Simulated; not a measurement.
In doubt: masses and optical values from hybrid runs of this build are listed as unsure (in some of the runs), which bears on the screening that GW takes from such a start.

System: Te2Mo (P6_3/mmc).

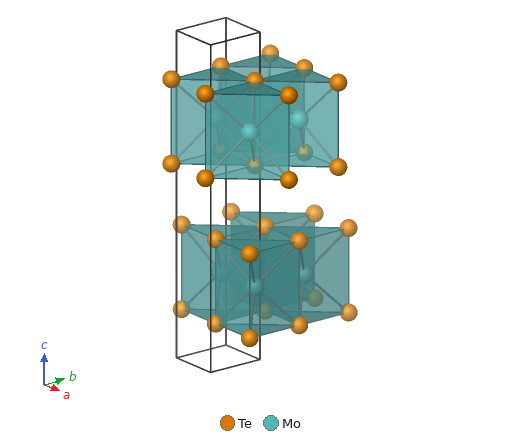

The structure (tellurium orange, molybdenum teal). 2×2×1 cells are drawn. Some periodic images of atoms are drawn too.

```
Te Mo
1.0
     3.51820    0.00000    0.00000
    -1.75910    3.04685    0.00000
     0.00000    0.00000   13.97360
Te Mo
4 2
Direct
  0.33333 0.66667 0.62100
  0.66667 0.33333 0.12100
  0.33333 0.66667 0.87900
  0.66667 0.33333 0.37900
  0.33333 0.66667 0.25000
  0.66667 0.33333 0.75000
```

The cell and positions come from the Crystallography Open Database and are kept as given unless a step says otherwise. Spin-orbit coupling is left out unless a run names it.

Gaps computed with an electronic-structure code without a self-energy: HSE06 1.11 eV.

**Question.** Estimate the G0W0@HSE06 gap with 6×6×2 mesh, 890 empty bands, screening to 190 eV, hard PAW files.

About 1.19 eV: on its mesh the run moves the gap from 1.24 eV by −0.05 eV. Bands and cutoff are finite, so the gap is not at the basis limit. The miss can reach some tenths of an eV and take either sign; the mesh is an error of its own. The many-body steps are scalar-relativistic: spin-orbit coupling is not in them.

Wall times in the study that this comes from, which may hold more runs than are used here (HSE06, Te2Mo, 6 atoms, k-mesh 6×6×2), all on 1 × NVIDIA H100 80GB HBM3 (shared by up to 3 runs) with 4 threads of AMD EPYC 7R13 (Zen 3), shared host:

| run | cutoff | empty bands | screening cutoff | frequencies | wall time |
| --- | --- | --- | --- | --- | --- |
| SCF and bands | 420 eV | – | – | – | 34 s |
| G0W0 | 640 eV | 890 | 190 eV | contour deformation | 4.3 min |

[Paths, hosts, dates, memory and timing lines, banners, echoed tables and standing remarks are left out of the program output.]

[Logs are printed without paths, hosts, clocks, repeated set-up lines and the standing remarks that a program may print on its own settings, such as how far it seeks lower states.]

[Runs of the session that timed out or met a known fault of the program may be left out.]

[Cells called generated may have been cut or substituted from an entry of the Crystallography Open Database or the Materials Project.]

[Hosts, paths, dates, database ids (printed as entryN), source tags and the programs' standing remarks are cut or masked in the printed files.]
